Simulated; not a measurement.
C$_{2}$H$_{5}$AlSi: single-point calculation

C$_{2}$H$_{5}$AlSi, computed with RKS wB97M-V/def2-TZVPP.

The geometry comes from this level: PBE0-D4/def2-TZVP.

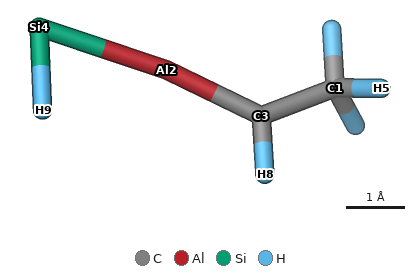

*The structure (stick view, seen at a tilt; atoms are numbered from 1 in the order of the input). Sticks mark near contacts.*

Bond lengths as drawn: Al–C 1.84 Å, Al–Si 2.36 Å, C–C 1.49 Å, C–H 1.09 to 1.10 Å and H–Si 1.55 Å.

### Input
```yaml
crystal:
  periodic: [false, false, false]
  atoms:
    - {symbol: C, position_ang: [-0.116512, 0.555777, -1.594349]}
    - {symbol: Al, position_ang: [-0.119836, 0.077822, 1.406726]}
    - {symbol: C, position_ang: [0.172024, -0.258469, -0.382023]}
    - {symbol: Si, position_ang: [-0.356841, 0.206383, 3.750808]}
    - {symbol: H, position_ang: [0.800921, 0.755169, -2.164821]}
    - {symbol: H, position_ang: [-0.582174, 1.518087, -1.372539]}
    - {symbol: H, position_ang: [-0.780783, 0.017267, -2.284011]}
    - {symbol: H, position_ang: [0.637918, -1.221646, -0.607426]}
    - {symbol: H, position_ang: [0.306188, -1.167542, 3.460235]}
basis:
  gaussian: {orbitals: def2-TZVPP}
hamiltonian: {xc: {name: wB97M-V}}
```

Launch command:
```bash
dft run in.yaml --threads 2 --pin off --events-out ev --progress --plain --max-ram 4352MiB
```

### What the program printed
```
Functional definition: wB97M-V
  name "wB97M-V"
  cite "Mardirossian & Head-Gordon, J. Chem. Phys. 144, 214110 (2016) doi:10.1063/1.4952647"
  cite "Becke, J. Chem. Phys. 107, 8554 (1997) doi:10.1063/1.475007"
  cite "Vydrov & Van Voorhis, J. Chem. Phys. 133, 244103 (2010) doi:10.1063/1.3521275"
  # Of w^i u^j: cxij and so on, Table III.
  parameter omega = 0.3/bohr
  parameter cx = 0.15
  parameter cx01 = 1.007
  parameter cx10 = 0.259
  parameter css00 = 0.443
  parameter css04 = -1.437
  parameter css10 = -4.535
  parameter css20 = -3.390
  parameter css43 = 4.278
  parameter cos00 = 1.000
  parameter cos10 = 1.358
  parameter cos20 = 2.924
  parameter cos21 = -8.812
  parameter cos60 = -1.390
  parameter cos61 = 9.142
  parameter b = 6.0
  parameter c = 0.01
  gx(w, u) = 1 - cx + cx01*u + cx10*w
  gss(w, u) = css00 + css04*u^4 + css10*w + css20*w^2 + css43*w^4*u^3
  gos(w, u) = cos00 + cos10*w + (cos20 + cos21*u)*w^2 + (cos60 + cos61*u)*w^6
  exchange = spin_sum(e_x_unif_sr(omega)*gx(b97_w, b97_u_x)) + cx*exact_x_sr(omega) + exact_x_lr(omega)
  correlation = spin_sum(e_c_pw_mod_same_spin*gss(b97_w, b97_u_same))
      + integral(e_c_pw_mod_opposite_spin*gos(b97_w_opposite, b97_u_opposite)) + vv10(b, c)
1218 factors; their error is unknown
298 factors; integrals over basis functions are off by at most 2.6e-5 eV
mean field evaluation 1: about -16613.0991 eV, gradient 6.4e1 eV
mean field evaluation 2: about -16578.8160 eV, gradient 1.1e2 eV
mean field evaluation 4: about -16624.8249 eV, gradient 7.8e0 eV
mean field evaluation 8: about -16625.0465 eV, gradient 9.8e-2 eV
mean field evaluation 16: about -16625.0500 eV, gradient 3.5e-4 eV
mean field -16625.04995588 eV, -610.9593170150 hartree, gradient 7.7e-5 eV, S^2 0.000000; 0 other end points of the search recorded, 0 dependent functions left out
reference -16625.05000807 eV, -610.9593189328 hartree; 22, 22 occupied and 194, 194 virtual orbitals, 1218 factors
Total energy: -16625.05000807 eV, -610.9593189328 hartree
```

### Key numbers

```json
{"quantity": "outcome", "value": "converged"}
{"quantity": "total energy", "value": "−16625.0500 eV"}
{"quantity": "SCF solution under orbital rotations", "value": "stable"}
{"quantity": "hardware", "value": "2 threads of Intel Xeon @ 2.50GHz, 11 GiB of memory available, shared host"}
{"quantity": "wall time", "value": "10 s (CPU time 19 s)"}
{"quantity": "peak memory", "value": "0.51 GiB"}
```
